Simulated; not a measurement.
# Hf_i (6-fold void) in HfO2 (P2_1/c), charge +1, part 2 of 2

One charge state (+1) of a self-interstitial in HfO2 (P2_1/c), run in a cell of 96 host atoms with 1 Hf put in.

Plane-wave PAW DFT, r2SCAN; relaxation and single points of a defect supercell at fixed charge in a uniform background.

So far: The structure; Geometry, r2SCAN.

### Step 2. Geometry, r2SCAN (continued)

Level of this step: plane-wave PAW DFT, r2SCAN; relaxation of all atoms of a defect supercell at fixed charge in a uniform background; PAW set soft_1.

Step by step:

| step | energy less that of the first step (eV) | largest force component (eV/Å) |
| --- | --- | --- |
| 1 | 0.0000 | 21.2887 |
| 2 | -7.1076 | 7.8599 |
| 3 | -10.2420 | 0.8840 |
| 4 | -10.6316 | 0.7700 |
| 5 | -10.5912 | 1.1844 |
| 6 | -10.7879 | 0.2460 |
| 7 | -10.8453 | 0.4303 |
| 8 | -10.8475 | 0.5242 |
| 9 | -10.8805 | 0.1889 |
| 10 | -10.8941 | 0.1728 |
| 11 | -10.8991 | 0.1159 |
| 12 | -10.9015 | 0.0312 |
| 13 | -10.9016 | 0.0230 |
| 14 | -10.9017 | 0.0123 |

Relaxation step 5 was tried and not accepted.

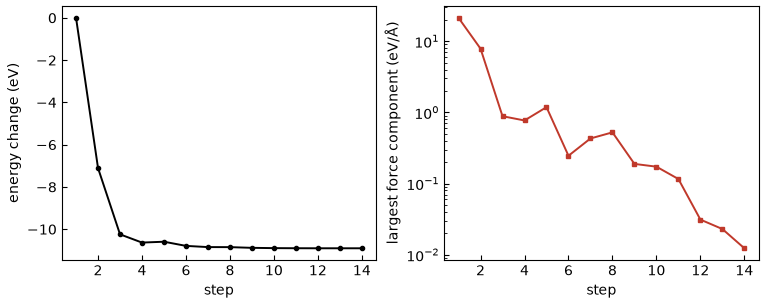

Energy and largest force along the relaxation.

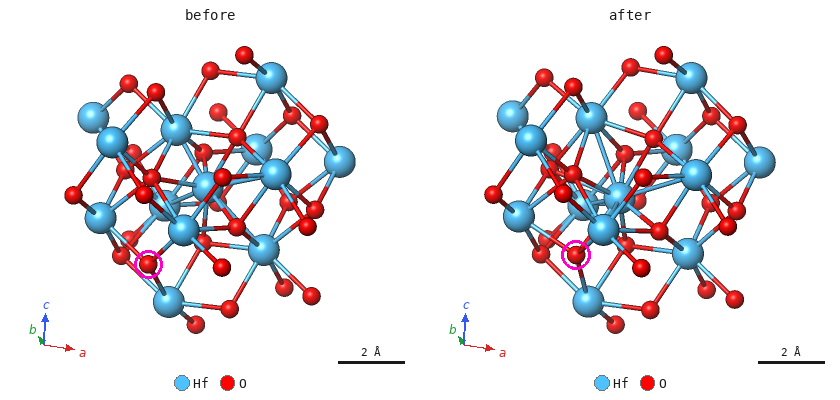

Before and after: the atoms that start within 5 Å of the centre. O18, which moves most, is ringed if it is among them.

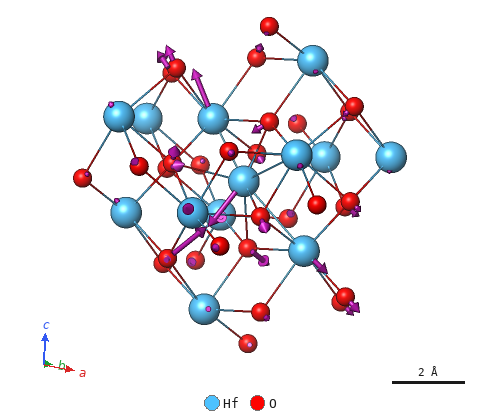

Displacements in the relaxation from the typed sites near the centre, exaggerated, the mean shift taken out; the longest in the cell stands for 0.42 Å.

The atoms that moved most (Å, from the sites as typed, ahead of the random displacement, the mean shift of all atoms taken out):

| atom | dx | dy | dz | length |
| --- | --- | --- | --- | --- |
| O18 | 0.220 | 0.197 | 0.300 | 0.421 |
| Hf97 | -0.174 | -0.058 | -0.367 | 0.411 |
| Hf3 | -0.212 | -0.003 | 0.311 | 0.377 |
| O23 | 0.147 | 0.230 | -0.095 | 0.289 |
| O72 | 0.091 | -0.170 | -0.098 | 0.216 |
| O8 | -0.143 | 0.090 | 0.125 | 0.210 |
| Hf61 | 0.157 | 0.022 | -0.097 | 0.186 |
| O7 | 0.014 | -0.125 | 0.120 | 0.174 |

The largest force component ends at 0.0123 eV/Å, within the tolerance of 0.02 eV/Å. The energy fell by 10.90 eV, counted from the randomly displaced start.

Neighbours of Hf97 at the end:

| atom | distance (Å) |
| --- | --- |
| O23 | 2.110 |
| O72 | 2.150 |
| O10 | 2.163 |
| O7 | 2.173 |
| O57 | 2.241 |
| O18 | 2.341 |
| O17 | 2.501 |
| Hf3 | 2.573 |

### Step 3. Levels and charges at this geometry

Defect states can disperse in a cell of this size, so the energy is taken again at a 2×2×2 shifted mesh, on the relaxed structure. This run also reports how far each state near the gap is spread, and the spin density at the nuclei.

The sampling is now a 2×2×2 shifted mesh.

File qp1_M1.point/input.yaml:

```yaml
crystal:
  checkpoint: "../qp1_M1.relax.run"
  host: checkpoint
total_charge: 1
basis:
  ecutwfc: 500
  xc_grid: 2
hamiltonian:
  xc: r2scan
  pseudopotentials: { kind: paw, paw: { folder: soft_1 } }
kpoints:
  mp_grid: { grid: [2, 2, 2], shift: [0.5, 0.5, 0.5] }
magnetization:
  spin_polarized: true
  initial_magnetization: 1
  spin_locking: { lock_magnetization: hard }
scf:
  occupations: { method: fermi_dirac, width: 0.01 }
  max_iter: 80
output:
  forces: true
  eigenvalues: true
  charged_corrections:
    epsilon: [[5.04, 0.0, 0.14], [0.0, 5.07, 0.0], [0.14, 0.0, 4.75]]
    static_epsilon: [[20.65, 0.0, 1.35], [0.0, 18.84, 0.0], [1.35, 0.0, 15.26]]
    defect_position: [0.460359, 0.238119, 0.001468]
  eigenstates: { localisation: true }
  populations: true
  efg: {}
checkpoint:
  read: "../qp1_M1.relax.run"
  write: "../qp1_M1.point.run"
  compress: false
  write_wavefunctions: false
  write_every: 100000
```

Started as:

```
dft run input.yaml --threads 5 --pin off --max-ram 37683MiB --backend cuda --events-out ev --progress --plain --runs-dir out
```

Numbers of over 12 decimals in the logs are rounded to 6 here.

Output:

```text
[...]
crystal.checkpoint: the structure is that of <dir>, a `relax` run, at its step 14: its result, under r2scan at a charge of 1 e; 97 atoms read, 0 with a starting moment; crystal.structure_sha256 for this input is
Hf: output.efg is read without spin–orbit coupling, which moves field gradients at and beside such atoms by some per cent and up to a factor of two; PAW files take it under magnetization.noncollinear and magnetization.spin_orbit
[...]
concurrent solve slots: 4 of 5 are kept, ahead of what memory takes: no pass of the eigensolver takes more rounds on 4
[...]
GPU FFT provider: cuFFT
GPU libraries: cuBLAS 13.8.2, cuFFT 12.4.0, cuSOLVER 12.3.4
Crystal: 97 atoms, lattice volume = 1107.655 Å³
Basis set: ecut = 500 eV, 28081 PW (Γ), exchange–correlation on 150×160×160 points (8 copies of the dense FFT grid, shifted against one another)
Bands: 746, of which v1, the nominal top of the filled ones, is band 621 counted from 1 (620 counted from 0)
Symmetry: 1 space group operations
[...]
k-points: 4 of 8 (time reversal used)
[...]
Stability of the state it starts from, as read at its close in the collinear treatment: not read, because the mixer in use, unlike msr1, does not test its closes by its own steps (another_mixer); its run was given moments
Starting moments: Σ|m| = 1 μB on 97 of 97 sites; this step starts from the density that it was given
[...]
GPU buffer pool allocated for 480000 grid points (all kernels)
[...]
SCF iter   6: F=-555814.300860 eV  HF=-555814.300860 eV  |F-HF|=4.31e-9  |Δ(HF+E_count)|=   1.96e-8  Δρ=1.08e-6 (↑1.08e-6 ↓1.08e-6)  dr2=4.24e-8  dr2_τ=5.19e-10  dr2_m=2.82e-10  M=1.000 μB ∫|m|=1.121 μB  ethr=8.06e-12  ⟨swp⟩=4.0  Hψ=15975  notcnv=0
SCF 1 converged in 6 iterations: F = -555814.300860 eV  dr2 = 4.24e-8
[...]
some or all of what a close reads of its open shells is tried by no SCF: some or all of their fillings by name were not asked, since the model of its bands would take too long in so large a cell. [...]
this state was not tested for a lower state beside it, because the mixer in use, unlike msr1, does not test its closes by its own steps (another_mixer; see scf.mixing.algorithm and scf.lower_state_search)
SCF converged after 6 iterations
Magnetization: 1.0000 μB (621.0000 up, 620.0000 down)
Absolute magnetization: 1.1303 μB (∫|ρ↑−ρ↓|, with the PAW one-centre terms)
[...]
Per-site moments (μB) at R_I (Å): [(0.000750904, 0.830881), (1.073121997902558e-6, 0.844293), (0.021826, 0.842019), [... 94 left out ...]
Free energy (F): -555814.300860 eV
[...]
Internal energy: -555814.300860 eV  (E = F + TS)
E sigma→0 (E₀):  -555814.300860 eV
Fermi energy:    16.955571 (↑ 17.115535, ↓ 16.942898) eV
[...]
--- Forces (eV/Å), atoms counted from 1 ---
  atom   1  Hf     0.00360067    -0.00045847     0.00031183
  atom   2  Hf    -0.00183215     0.00249612     0.00264757
  atom   3  Hf     0.00122470     0.00064087    -0.00565549
  [... 3 atoms left out ...]
  atom   7  O     -0.00085810    -0.00023440     0.00629208
  [... 2 atoms left out ...]
  atom  10  O      0.00525705    -0.00119394     0.00207124
  [... 6 atoms left out ...]
  atom  17  O     -0.00277194     0.00433736     0.00261552
  atom  18  O      0.00369269    -0.00272988    -0.00497418
  [... 4 atoms left out ...]
  atom  23  O     -0.00338443    -0.00240832     0.00256898
  [... 33 atoms left out ...]
  atom  57  O      0.00268697    -0.00367760     0.00015080
  [... 3 atoms left out ...]
  atom  61  Hf    -0.00472518     0.00670237     0.00129835
  [... 10 atoms left out ...]
  atom  72  O      0.00350497     0.00314780     0.00072376
  [... 24 atoms left out ...]
  atom  97  Hf    -0.00372834    -0.01263113    -0.00177662
  max |Σ_I F_I| component: 8.58e-4 eV/Å
--- PAW observables at the nuclei: V_zz in 10²¹ V/m², potentials from the cell's mean, atoms counted from 1 ---
  [... 4 lines on atoms farther from the defect left out ...]
  atom   3  Hf V_zz =   -25.201433   η = 0.5155   by run symmetry: allowed
            electrostatic potential = -14186.268609 V   contact ρ = 8672046.833168 e/Å³   contact ρ_s (e/Å³): all electrons -0.233993, valence -0.330838
  [... 6 lines on atoms farther from the defect left out ...]
  atom   7  O  V_zz =    -2.412090   η = 0.8444   by run symmetry: allowed
[...]
atom  10  O  V_zz =    -1.996309   η = 0.7066   by run symmetry: allowed
[...]
atom  17  O  V_zz =    +3.448718   η = 0.4011   by run symmetry: allowed
[...]
atom  18  O  V_zz =    -1.903854   η = 0.9054   by run symmetry: allowed
[...]
atom  23  O  V_zz =    -1.182712   η = 0.1689   by run symmetry: allowed
[...]
atom  57  O  V_zz =    -3.488371   η = 0.6942   by run symmetry: allowed
[...]
atom  61  Hf V_zz =   -13.354862   η = 0.8384   by run symmetry: allowed
[...]
atom  72  O  V_zz =    -1.934748   η = 0.3800   by run symmetry: allowed
[...]
atom  97  Hf V_zz =   +31.625634   η = 0.4199   by run symmetry: allowed
[...]
F Makov-Payne    = n/a  (the rows are of the electrons' constant alone; dft place-levels tells what screens the charge)
[...]
--- Band table (eV; the first three rows and the last of 8) ---
[...]
[... further k-points left out ...]
--- Löwdin populations: 97 sites ---
  site symbol       q [e]    m [muB]
     0     Hf     24.4888     0.0026
     1     Hf     24.4955     0.0004
     2     Hf     24.7602     0.0588
  [... 3 atoms left out ...]
     6      O      6.6849     0.0092
  [... 2 atoms left out ...]
     9      O      6.6697     0.0065
  [... 6 atoms left out ...]
    16      O      6.7050     0.0096
    17      O      6.7193     0.0011
  [... 4 atoms left out ...]
    22      O      6.6307    -0.0030
  [... 33 atoms left out ...]
    56      O      6.6673     0.0077
  [... 3 atoms left out ...]
    60     Hf     24.7292     0.2894
  [... 10 atoms left out ...]
    71      O      6.6330     0.0122
  [... 24 atoms left out ...]
    96     Hf     25.2132     0.4157
  spilling = 0.002655 (of n_electrons = 1241.000000)
```

The job ended after 44 s (1 × NVIDIA H100 80GB HBM3 with 5 threads of AMD EPYC 7R13 (Zen 3), shared host; peak memory 5.3 GiB; 3.1 min of CPU time).

Reading the cycles: dr2 is the Hartree energy of the density residual (eV), the measure of convergence; HF is the Harris–Foulkes estimate of the energy, which meets the free energy F at convergence.

Under r2SCAN at a 2×2×2 shifted mesh the largest force component on this structure is 0.01 eV/Å.

States next to the filling edge at the first k-point, on the run's own zero (eigenstates.tsv). The participation number counts the atoms that a state is spread over, of 97; bands count from 0.

| spin | band | energy (eV) | occupation | participation | largest share on | share |
| --- | --- | --- | --- | --- | --- | --- |
| down | 614 | 12.535 | 1.00 | 41.9 | O35 | 0.05 |
| down | 615 | 12.598 | 1.00 | 54.6 | O58 | 0.04 |
| down | 616 | 12.639 | 1.00 | 34.5 | O96 | 0.07 |
| down | 617 | 12.818 | 1.00 | 31.4 | O84 | 0.06 |
| down | 618 | 12.846 | 1.00 | 35.2 | O58 | 0.05 |
| down | 619 | 16.470 | 1.00 | 8.0 | Hf97 | 0.29 |
| down | 620 | 17.419 | 0.00 | 17.9 | Hf97 | 0.17 |
| down | 621 | 17.848 | 0.00 | 58.5 | Hf39 | 0.04 |
| down | 622 | 17.907 | 0.00 | 54.9 | Hf28 | 0.06 |
| down | 623 | 18.001 | 0.00 | 54.0 | Hf13 | 0.04 |
| down | 624 | 18.092 | 0.00 | 54.4 | Hf38 | 0.06 |
| up | 615 | 12.594 | 1.00 | 54.5 | O58 | 0.04 |
| up | 616 | 12.635 | 1.00 | 34.7 | O96 | 0.07 |
| up | 617 | 12.816 | 1.00 | 30.2 | O84 | 0.07 |
| up | 618 | 12.845 | 1.00 | 34.3 | O58 | 0.05 |
| up | 619 | 16.166 | 1.00 | 7.1 | Hf97 | 0.28 |
| up | 620 | 16.495 | 1.00 | 7.4 | Hf97 | 0.31 |
| up | 621 | 17.812 | 0.00 | 52.3 | Hf3 | 0.05 |
| up | 622 | 17.835 | 0.00 | 59.4 | Hf39 | 0.04 |
| up | 623 | 17.937 | 0.00 | 52.5 | Hf38 | 0.05 |
| up | 624 | 18.062 | 0.00 | 56.4 | Hf13 | 0.06 |
| up | 625 | 18.110 | 0.00 | 57.3 | Hf39 | 0.05 |

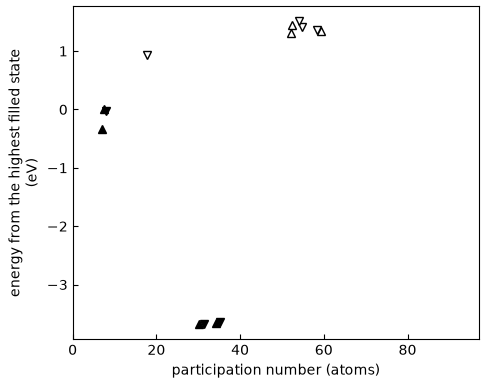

States next to the filling edge at the first k-point: energy against spread. Filled marks are occupied, open marks empty; triangles up and down are the spins.

Under r2SCAN at the first k-point of a 2×2×2 shifted mesh, the highest filled state is spin up, spread over 7 of 97 atoms, and the lowest empty one, 0.92 eV above it, is spin down, spread over 18 of 97 atoms.

Löwdin populations of the atoms near the centre, and their excess over far atoms of the same element, which can also hold differences between inequivalent host sites (the log counts sites from 0):

| atom | distance from the centre (Å) | electrons | excess |
| --- | --- | --- | --- |
| Hf97 | 0.41 | 25.213 | 0.726 |
| O57 | 1.89 | 6.667 | -0.023 |
| O10 | 1.94 | 6.670 | -0.021 |
| O72 | 2.23 | 6.633 | -0.058 |
| O7 | 2.28 | 6.685 | -0.006 |
| O23 | 2.31 | 6.631 | -0.060 |
| Hf3 | 2.37 | 24.760 | 0.273 |
| O17 | 2.61 | 6.705 | 0.014 |

The largest moments in the atoms' spheres: Hf97 0.14, Hf61 0.10, Hf3 0.02, O65 0.02, O72 0.02, O55 0.01 μB.

Contact couplings A = (2/3) μ0 ge μB gN μN ρs / (2S h), for each element's most abundant magnetic isotope:

| atom | isotope | distance from the centre (Å) | contact spin density (e/Å³) | A (MHz) |
| --- | --- | --- | --- | --- |
| Hf97 | 177Hf | 0.41 | 6.13 | 164.8 |
| Hf61 | 177Hf | 2.76 | 2.61 | 70.3 |
| O65 | 17O | 3.14 | 0.206 | -18.5 |
| O17 | 17O | 2.61 | 0.174 | -15.7 |
| Hf62 | 177Hf | 5.11 | 0.490 | 13.2 |
| Hf86 | 177Hf | 5.17 | 0.291 | 7.8 |
| Hf52 | 177Hf | 3.00 | -0.286 | -7.7 |
| O7 | 17O | 2.28 | 0.0811 | -7.3 |
| O66 | 17O | 4.73 | 0.0701 | -6.3 |
| Hf3 | 177Hf | 2.37 | -0.234 | -6.3 |

From the caveats of place-levels on the r2SCAN run of this state at a 2×2×2 shifted mesh, each cut to its opening words:

- charge +1 (1 μB): it parts from the run at its places by a charge that spreads by about 1.9 Å along one vector (1.7 Å or more is wide), by the spins about the atoms, where the [...]
- charge +1 (1 μB): flagged: stability check not made

### Step 4. Summary of results

```
charge                                                                 : +1
total moment                                                           : 1.00 μB, locked in the input
energy gained in the first finished relaxation of this state as set up : 10.90 eV, from the start as set up
largest displacement from the places given at the start                : 0.42 Å
neighbours of Hf97                                                     : O 2.11, O 2.15, O 2.16, O 2.17, O 2.24, O 2.34 Å
correction by place-levels, image charge and alignment (r2SCAN)        : 0.48 eV
highest filled state at the first k-point                              : spin up, spread over 7 of 97 atoms
lowest empty state at the first k-point                                : 0.92 eV above it, spin down, spread over 18 of 97 atoms
largest contact hyperfine coupling                                     : 165 MHz (177Hf, Hf97)
```

In words: At charge +1 the cell relaxes by 10.90 eV from its start (a figure that depends in part on that start) in its first finished relaxation; after the last one (r2SCAN) atoms stand up to 0.42 Å from the places given at the start; at the first k-point the highest filled state is spread over 7 of 97 atoms and the lowest empty one lies 0.92 eV above it. place-levels (r2SCAN) holds charge +1 at 1 μB, and puts (+2/+1) at 3.49 eV and (+1/0) at 3.95 eV above the valence top, with a gap of 4.60 eV. The energy fell by 10.902 eV from the randomly displaced start; against the sites as typed, O18 ends farthest off, by 0.42 Å, once the mean shift is taken out. Against a neutral run at the same places, place-levels reads the difference in charge as wide (1.86 Å where it is widest against the cell, wide from 1.75 Å); the carrier so read can be that of either run. Keep in mind: r2SCAN makes the gap too small and tends to spread out bound carriers; spin–orbit coupling, which can matter with heavy atoms, is left out.

[Logs are printed without paths, hosts, clocks, repeated set-up lines and the standing remarks that a program may print on its own settings, such as how far it seeks lower states.]

[Hosts, paths, dates, database ids (printed as entryN), source tags and the programs' standing remarks are cut or masked in the printed files.]

[A defect's name tells the site on which it was built; relaxed atoms can leave that site.]

[For some hosts the program warned that the k-mesh of the response run may be too coarse for force constants and the static dielectric constant; such warnings are not shown here.]
